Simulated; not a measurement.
Single-point calculation, with input and output: CCl$_{2}$Na (charge −1)

System: CCl$_{2}$Na, charge −1.
Method: RKS PBE-D4/def2-TZVPPD.

The geometry comes from this level: PBE0-D4/def2-TZVPD.

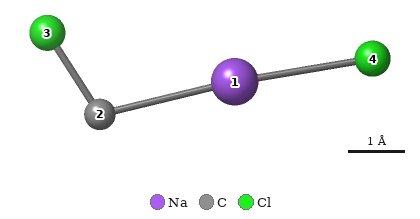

*The input geometry (ball-and-stick view, seen on its broad side; atoms are numbered from 1 in the order of the input). Sticks mark near contacts.*

Bond lengths as drawn: Cl–Na 2.51 Å, C–Cl 1.75 Å and C–Na 2.49 Å.

The input:
```yaml
crystal:
  periodic: [false, false, false]
  atoms:
    - {symbol: Na, position_ang: [-1.455127, -1.302056, -0.203049]}
    - {symbol: C, position_ang: [0.489527, 0.249892, -0.220185]}
    - {symbol: Cl, position_ang: [1.636680, -0.252354, 0.995454]}
    - {symbol: Cl, position_ang: [-3.485898, -2.768054, -0.318995]}
basis:
  gaussian: {orbitals: "def2-TZVPPD.json"}
total_charge: -1
hamiltonian: {xc: pbe, dispersion: d4}
```

Run as:
```bash
dft run in.yaml --threads 2 --pin off --events-out ev --progress --plain --max-ram 4352MiB
```

Output:
```
Functional definition: PBE
  name "PBE"
  cite "Perdew, Burke & Ernzerhof, Phys. Rev. Lett. 77, 3865 (1996) doi:10.1103/PhysRevLett.77.3865"
  parent pbe
  parameter kappa = 0.804
  parameter beta = 0.06672455060314922
  exchange = pbe_x(kappa = kappa, mu = beta*pi^2/3)
  correlation = pbe_c(beta = beta)
1140 factors; their error is unknown
mean field evaluation 1: about -30476.2269 eV, gradient 5.6e1 eV
mean field evaluation 2: about -30424.5670 eV, gradient 1.1e2 eV
mean field evaluation 4: about -30483.7954 eV, gradient 1.5e1 eV
mean field evaluation 8: about -30483.7809 eV, gradient 6.6e0 eV
mean field evaluation 16: about -30484.3576 eV, gradient 4.1e-4 eV
mean field evaluation 32: about -30477.9764 eV, gradient 1.5e1 eV
mean field -30484.35763154 eV, -1120.2794799195 hartree, gradient 8.5e-6 eV, S^2 0.000000; 3 other end points of the search recorded, 0 dependent functions left out
reference -30484.35771757 eV, -1120.2794830810 hartree; 26, 26 occupied and 148, 148 virtual orbitals, 1140 factors
Total energy: -30484.43018031 eV, -1120.2821460373 hartree
```

Results in brief:

| quantity | value |
| --- | --- |
| outcome | converged |
| total energy | −30484.4302 eV |
| mean-field energy | −30484.3577 eV |
| dispersion energy | −0.0725 eV |
| SCF solution under orbital rotations | stable |
| hardware | 2 threads of Intel Xeon @ 2.50GHz, 11 GiB of memory available, shared host |
| wall time | 4.5 s (CPU time 8.4 s) |
| peak memory | 0.26 GiB |
